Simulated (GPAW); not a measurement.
# The band structure of RbBr

RbBr in the cubic space group Fm3̄m, with a = 6.854 Å. The bands below were taken from a PBE calculation by GPAW (a plane-wave cutoff of 450 eV). Dots are the computed points. Zero is the top of the valence band.

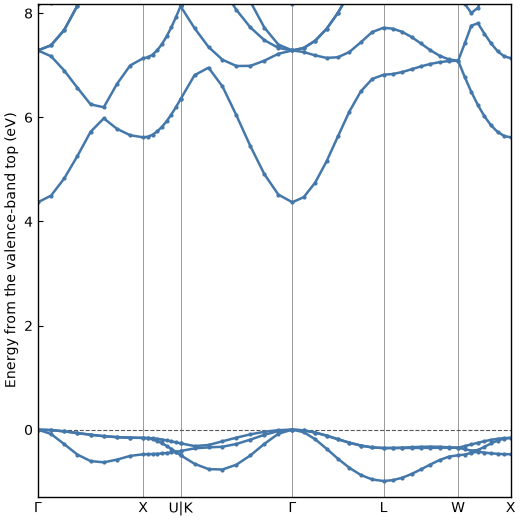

## Exercises

1. Where on the path is the highest filled state?
2. Where does the lowest empty state lie?
3. Is the gap on this path direct, and how large is it?

## Answers

1. At Γ.
2. At Γ.
3. Direct, 4.37 eV.

PBE as a rule gives too small a gap, so the measured one is probably larger. Spin–orbit coupling isn't included.

Wall times in the study that this comes from, which may hold more runs than are used here (GPAW, PBE, RbBr, 2 atoms, cutoff 450 eV), all on 8 MPI ranks of Arm Neoverse V2, shared host:

| run | k-mesh | wall time |
| --- | --- | --- |
| SCF | 6×6×6 | 3.9 s |
| bands | – | 4.9 s |

Each time is that of one step. Some steps read the files of earlier runs, which need not all be listed here.
